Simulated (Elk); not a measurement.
# VS2: energy against a fixed spin moment

How stiff is the moment of VS2, and are there other minima?

Calculated with Elk 11.2.3 (patched build); PBEsol; all-electron APW+lo, Dirac cores, scalar-relativistic bands.

## (1) Starting point

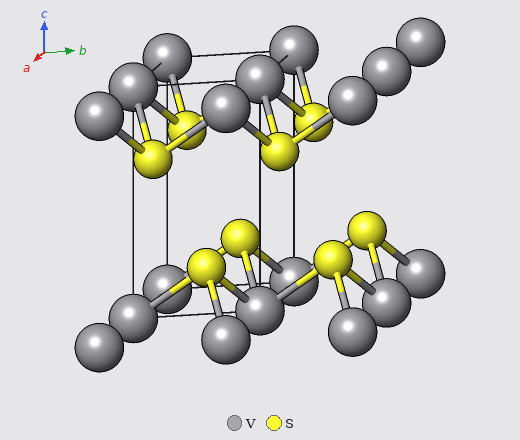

The cell as given, slightly off an axis (vanadium grey, sulfur yellow). 2×2×1 cells are drawn. Bonds to atoms that aren't drawn are left out. Some periodic images of atoms are drawn too.

Structure file:

```cif
data_structure
_symmetry_space_group_name_H-M 'P-3m1'
_symmetry_Int_Tables_number 164
_cell_length_a 3.2697
_cell_length_b 3.2697
_cell_length_c 5.9331
_cell_angle_alpha 90.000
_cell_angle_beta 90.000
_cell_angle_gamma 120.000
_cell_volume 54.93
loop_
_atom_site_label
_atom_site_type_symbol
_atom_site_symmetry_multiplicity
_atom_site_Wyckoff_symbol
_atom_site_fract_x
_atom_site_fract_y
_atom_site_fract_z
_atom_site_occupancy
V1 V 1 a 0.00000 0.00000 0.00000 1
S1 S 2 d 0.66667 0.33333 0.76062 1
```

The cell comes from a database of computed structures and need not be the stable phase.

## (2) Unconstrained state

The free run shows where the moment settles by itself and gives the state from which the held runs start.

The last three numbers of an atom's line are a seed field in its sphere. It points against the wanted moment and shrinks by the factor reducebf each loop.

Contents of elk.in:

```
tasks
  0

xctype
  22

rgkmax
  7.0

nempty
  12

swidth
  0.003

reducebf
  0.6

epsengy
  1e-05

maxscl
  120

lmaxi
  2

mixtype
  3

mixsdb
  8

lmaxapw
  10

lmaxo
  8

spinpol
  .true.

sppath
  './'

avec
  6.17877179919 0.00000000000 0.00000000000
  -3.08938589969 5.35097334231 0.00000000000
  0.00000000000 0.00000000000 11.21188072305

atoms
  2
  'V.in'
  1
  0.0000000000 0.0000000000 0.0000000000   0.000000 0.000000 -0.150000
  'S.in'
  2
  0.6666666700 0.3333333300 0.7606233300   0.000000 0.000000 0.000000
  0.3333333300 0.6666666700 0.2393766700   0.000000 0.000000 0.000000

ngridk
  8 8 4
```

Started as:

```console
OMP_NUM_THREADS=2 elk
```

Numbers of over 12 decimals in the logs are rounded to 6 here.

The log of the run:

```text
Warning(gndstate): core states of species 2 leak from the muffin-tin :   0.1277672595E-03

--- INFO.OUT ---
┌─────────────────────────┐
│ Elk code version 11.2.3 │
└─────────────────────────┘

All units are atomic (Hartree, Bohr, etc.)

┌─────────────────────────────────────────────────┐
│ Ground-state run starting from atomic densities │
└─────────────────────────────────────────────────┘

Lattice vectors :
   6.178771799       0.000000000       0.000000000
  -3.089385900       5.350973342       0.000000000
   0.000000000       0.000000000       11.21188072

Reciprocal lattice vectors :
   1.016898748      0.5871067659      -0.000000000
   0.000000000       1.174213532       0.000000000
   0.000000000      -0.000000000      0.5604042232

Unit cell volume      :    370.6921694
Brillouin zone volume :   0.6691541767

Muffin-tin inner radius fraction :   0.1000000000E-01

Nuclei treated as point charges

Species : 1 (V)
 parameters loaded from : V.in
 name : vanadium
 nuclear charge    :   -23.00000000
 electronic charge :    23.00000000
 atomic mass :    92860.67382
 muffin-tin radius :    2.303047876
 number of radial points in muffin-tin :    993
 inner part over the whole radius :   0.9886211789E-02
 number on inner part of muffin-tin    :    698
 approximate nuclear radius :   0.6897515165E-04
 number of mesh points to nuclear radius :    327
 atomic positions (lattice), magnetic fields (Cartesian) :
  1 :   0.00000000  0.00000000  0.00000000    0.00000000  0.00000000 -0.15000000

Species : 2 (S)
 parameters loaded from : S.in
 name : sulphur
 nuclear charge    :   -16.00000000
 electronic charge :    16.00000000
 atomic mass :    58450.91931
 muffin-tin radius :    2.111127220
 number of radial points in muffin-tin :    793
 inner part over the whole radius :   0.9823342184E-02
 number on inner part of muffin-tin    :    553
 approximate nuclear radius :   0.6195814986E-04
 number of mesh points to nuclear radius :    251
 atomic positions (lattice), magnetic fields (Cartesian) :
  1 :  -0.33333333  0.33333333 -0.23937667    0.00000000  0.00000000  0.00000000
  2 :   0.33333333 -0.33333333  0.23937667    0.00000000  0.00000000  0.00000000

Total number of atoms per unit cell :    3
Total muffin-tin volume :    129.9924982
 ratio of muffin-tin to unit cell volume :   0.3506750585

Spin treatment :
 spin-polarised
 global magnetic field (Cartesian) :    0.000000000       0.000000000       0.000000000
 collinear magnetisation in z-direction

Number of Bravais lattice symmetries :   24
Number of crystal symmetries         :   12
Crystal has inversion symmetry
Real symmetric eigensolver will be used

k-point grid :      8     8     4
k-point offset :    0.000000000       0.000000000       0.000000000
k-point set is reduced with full crystal symmetry group
Total number of k-points :       35

Muffin-tin radius times maximum |G+k| :    7.000000000
 using average radius
Maximum |G+k| for APW functions       :    3.218241698
Maximum (1/2)|G+k|²                   :    5.178539812
Maximum |G| for potential and density :    12.00000000
Constant for pseudocharge density :    7
 order of it for each species :   14  14
 order of it for pair densities of each species (exact exchange by exxq0 0: 16) :   11   9
Radial integration step length :    1

G-vector grid sizes :     24    24    45
Number of G-vectors :    10837

Maximum angular momentum used for
 APW functions            :   10
 outer part of muffin-tin :    8
 inner part of muffin-tin :    2

Total nuclear charge    :   -55.00000000
Total core charge       :    30.00000000
Total valence charge    :    25.00000000
Total excess charge     :    0.000000000
Total electronic charge :    55.00000000

Effective Wigner radius, rₛ :    1.171801468

Number of empty states         :     36
Total number of valence states :     98
Total number of core states    :     30

Third-order local-orbitals added for an l without core states : T
Total number of local-orbitals :     28

Exchange-correlation functional :     22     0     0
 PBEsol, Phys. Rev. Lett. 100, 136406 (2008)
 gradient requirement :    1
 generalised gradient approximation (GGA)

Smearing type :    3
 Fermi-Dirac
Smearing width :   0.3000000000E-02
Effective electronic temperature (K) :    947.3250744

Mixing type :    3
 Broyden mixing, J. Phys. A: Math. Gen. 17, L317 (1984)

Kohn-Sham potential initialised from atomic data

┌──────────────────────────────┐
│ Self-consistent loop started │
└──────────────────────────────┘

┌─────────────────┐
│ Loop number : 1 │
└─────────────────┘

Energies :
 Fermi                       :     0.100933
 sum of occupied eigenvalues :     -1006.0856560800
 electron kinetic            :      1756.2234039516
 core electron kinetic       :      1648.3084969669
 Coulomb                     :     -3408.1314753467
 Coulomb potential           :     -2636.8551234148
 nuclear-nuclear             :     -253.74713033852
 electron-nuclear            :     -3678.6813956360
 Hartree                     :      524.29705062787
 Madelung                    :     -2089.7039136393
 xc potential                :     -125.41153169094
 xc effective B-field        :    -0.24931863962306E-01
 external B-field            :      0.000000
 exchange                    :     -91.595685106135
 correlation                 :     -2.633564
 electron entropic           :    -0.81308062575124E-03
 total energy                :     -1746.1381335461
 (external B-field energy excluded from total)

Density of states at Fermi energy :    24.10730791
 (states/Hartree/unit cell)

Estimated indirect band gap :   0.5898046826E-02
 from k-point 30 to k-point 16
Estimated direct band gap   :   0.9632043417E-02
 at k-point 30

Charges :
 core                        :    30.00000000
 valence                     :    25.00000000
 interstitial                :    5.131685761
 muffin-tins (core leakage)
  species : 1 (V)
   atom 1                    :    21.14467442     ( -0.2195825122E-06)
  species : 2 (S)
   atom 1                    :    14.36181991     (  0.1293362650E-03)
   atom 2                    :    14.36181991     (  0.1293362650E-03)
 total in muffin-tins        :    49.86831424
 total calculated charge     :    54.99971203
 total charge                :    55.00000000
 error                       :   0.2879692796E-03

Moments :
 interstitial                :   0.7075079660E-01
 muffin-tins
  species : 1 (V)
   atom 1                    :    1.072718945
  species : 2 (S)
   atom 1                    :  -0.8468087510E-01
   atom 2                    :  -0.8468087510E-01
 total in muffin-tins        :   0.9033571951
 total moment                :   0.9741079917

┌─────────────────┐
│ Loop number : 2 │
└─────────────────┘

Energies :
 Fermi                       :     0.101322
 sum of occupied eigenvalues :     -1006.0599585393
 electron kinetic            :      1753.0535156223
 core electron kinetic       :      1646.5999466502
 Coulomb                     :     -3408.1975830883
 Coulomb potential           :     -2636.7599488739
 nuclear-nuclear             :     -253.74713033852
 electron-nuclear            :     -3678.9104190607
 Hartree                     :      524.45996631086
 Madelung                    :     -2089.8176086514
 xc potential                :     -122.31882540011
 xc effective B-field        :    -0.25152667327248E-01
 external B-field            :      0.000000
 exchange                    :     -91.602438894361
 correlation                 :     -2.633707
 electron entropic           :    -0.82422028113547E-03
 total energy                :     -1749.3810378347
 (external B-field energy excluded from total)

Density of states at Fermi energy :    24.47692341
 (states/Hartree/unit cell)

Estimated indirect band gap :   0.5884509591E-02
 from k-point 30 to k-point 16
Estimated direct band gap   :   0.9272569774E-02
 at k-point 30

Charges :
 core                        :    30.00000000
 valence                     :    25.00000000
 interstitial                :    5.128792503
 muffin-tins (core leakage)
  species : 1 (V)
   atom 1                    :    21.16087675     ( -0.2195834217E-06)
  species : 2 (S)
   atom 1                    :    14.35516537     (  0.1293533613E-03)
   atom 2                    :    14.35516537     (  0.1293533613E-03)
 total in muffin-tins        :    49.87120750
 total calculated charge     :    54.99971194
 total charge                :    55.00000000
 error                       :   0.2880623237E-03

Moments :
 interstitial                :   0.6960702108E-01
 muffin-tins
  species : 1 (V)
   atom 1                    :    1.077824400
  species : 2 (S)
   atom 1                    :  -0.8559398623E-01
   atom 2                    :  -0.8559398623E-01
 total in muffin-tins        :   0.9066364272
 total moment                :   0.9762434483

RMS change in Kohn-Sham potential (target) :    3.035385728     (  0.1000000000E-05)
Absolute change in total energy (target)   :    3.242904289     (  0.1000000000E-04)

[... loops 3 to 20 left out ...]

┌──────────────────┐
│ Loop number : 21 │
└──────────────────┘

Energies :
 Fermi                       :     0.204883
 sum of occupied eigenvalues :     -1000.8371414845
 electron kinetic            :      1758.4691734472
 core electron kinetic       :      1648.2530061760
 Coulomb                     :     -3409.6589363334
 Coulomb potential           :     -2635.9719539333
 nuclear-nuclear             :     -253.74713033852
 electron-nuclear            :     -3682.6368214718
 Hartree                     :      526.72501547694
 Madelung                    :     -2091.6729593668
 xc potential                :     -123.32898464424
 xc effective B-field        :    -0.53764414378131E-02
 external B-field            :      0.000000
 exchange                    :     -91.725678214931
 correlation                 :     -2.637017
 electron entropic           :    -0.15917699045840E-02
 total energy                :     -1745.5540496246
 (external B-field energy excluded from total)

Density of states at Fermi energy :    52.54666694
 (states/Hartree/unit cell)

Estimated indirect band gap :   0.1716284288E-02
 from k-point 28 to k-point 11
Estimated direct band gap   :   0.5864447863E-02
 at k-point 1

Charges :
 core                        :    30.00000000
 valence                     :    25.00000000
 interstitial                :    5.105176408
 muffin-tins (core leakage)
  species : 1 (V)
   atom 1                    :    21.40962873     ( -0.2195976307E-06)
  species : 2 (S)
   atom 1                    :    14.24259743     (  0.1277672599E-03)
   atom 2                    :    14.24259743     (  0.1277672599E-03)
 total in muffin-tins        :    49.89482359
 total calculated charge     :    54.99973752
 total charge                :    55.00000000
 error                       :   0.2624750866E-03

Moments :
 interstitial                :   0.5825619999E-01
 muffin-tins
  species : 1 (V)
   atom 1                    :   0.4853452100
  species : 2 (S)
   atom 1                    :  -0.1832228724E-01
   atom 2                    :  -0.1832228724E-01
 total in muffin-tins        :   0.4487006356
 total moment                :   0.5069568356

RMS change in Kohn-Sham potential (target) :   0.5491038439E-07 (  0.1000000000E-05)
Absolute change in total energy (target)   :   0.1227777830E-05 (  0.1000000000E-04)

Convergence targets achieved

┌──────────────────┐
│ Loop number : 22 │
└──────────────────┘

Energies :
 Fermi                       :     0.204883
 sum of occupied eigenvalues :     -1000.8371421052
 electron kinetic            :      1758.4691721616
 core electron kinetic       :      1648.2530059549
 Coulomb                     :     -3409.6589355839
 Coulomb potential           :     -2635.9719542784
 nuclear-nuclear             :     -253.74713033852
 electron-nuclear            :     -3682.6368196138
 Hartree                     :      526.72501436840
 Madelung                    :     -2091.6729584447
 xc potential                :     -123.32898375707
 xc effective B-field        :    -0.53762557364289E-02
 external B-field            :      0.000000
 exchange                    :     -91.725678003421
 correlation                 :     -2.637017
 electron entropic           :    -0.15917864941840E-02
 total energy                :     -1745.5540499830
 (external B-field energy excluded from total)

Density of states at Fermi energy :    52.54737736
 (states/Hartree/unit cell)

Estimated indirect band gap :   0.1716210140E-02
 from k-point 28 to k-point 11
Estimated direct band gap   :   0.5864133202E-02
 at k-point 1

Charges :
 core                        :    30.00000000
 valence                     :    25.00000000
 interstitial                :    5.105176550
 muffin-tins (core leakage)
  species : 1 (V)
   atom 1                    :    21.40962876     ( -0.2195977498E-06)
  species : 2 (S)
   atom 1                    :    14.24259735     (  0.1277672595E-03)
   atom 2                    :    14.24259735     (  0.1277672595E-03)
 total in muffin-tins        :    49.89482345
 total calculated charge     :    54.99973753
 total charge                :    55.00000000
 error                       :   0.2624749708E-03

Moments :
 interstitial                :   0.5825558642E-01
 muffin-tins
  species : 1 (V)
   atom 1                    :   0.4853367289
  species : 2 (S)
   atom 1                    :  -0.1832130262E-01
   atom 2                    :  -0.1832130262E-01
 total in muffin-tins        :   0.4486941237
 total moment                :   0.5069497101

┌──────────────────────────────┐
│ Self-consistent loop stopped │
└──────────────────────────────┘

Warning : core states of species 2 leak from the muffin-tin :   0.1277672595E-03

Wrote STATE.OUT
```

Elapsed: 3.7 min, on 2 threads of Arm Neoverse V2, shared host; peak memory 0.18 GiB; 7.1 min of CPU time.

Spin moment in the muffin-tin sphere by atom:

| atom | spin moment in the muffin-tin sphere (μB) |
| --- | --- |
| V1 | 0.485 |
| S2 | -0.018 |
| S3 | -0.018 |

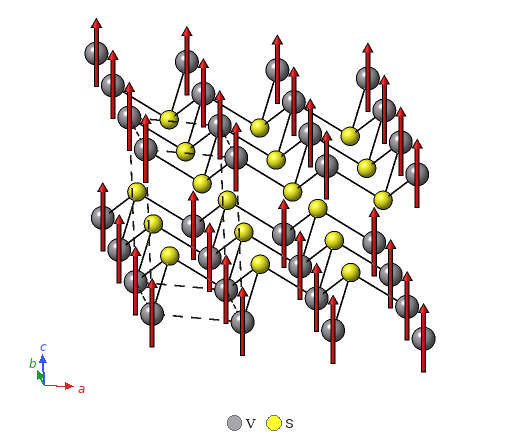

Spin moment in the muffin-tin sphere as arrows, the longest 0.485 μB. Up and down stand for the sign. Arrows give size and sign along the axis of quantisation, drawn up and down the page. Bonds to atoms that aren't drawn are left out. 3×3×1 cells are drawn. Some periodic images of atoms are drawn too.

Numbers from this step:

```yaml
density_of_states_at_the_fermi_level: 1.931 states/eV/cell
moment_between_the_spheres: 0.05826 μB
magnetization: 0.5070 μB
final_state: ferromagnetic
```

After 22 cycles the largest moment stands at 0.485 μB.

[end of part 1 of 2]

[Logs and program files are shortened in this print: banners, set-up blocks, solver, clock and traceback lines can be left out without a mark of their own.]

[Logs are printed without paths, hosts, clocks, repeated set-up lines and the standing remarks that a program may print on its own settings, such as how far it seeks lower states.]

[Hosts, paths, dates, database ids (printed as entryN), source tags and the programs' standing remarks are cut or masked in the printed files.]

[Where a cell is said to come from a database of computed structures, the database is the Materials Project.]
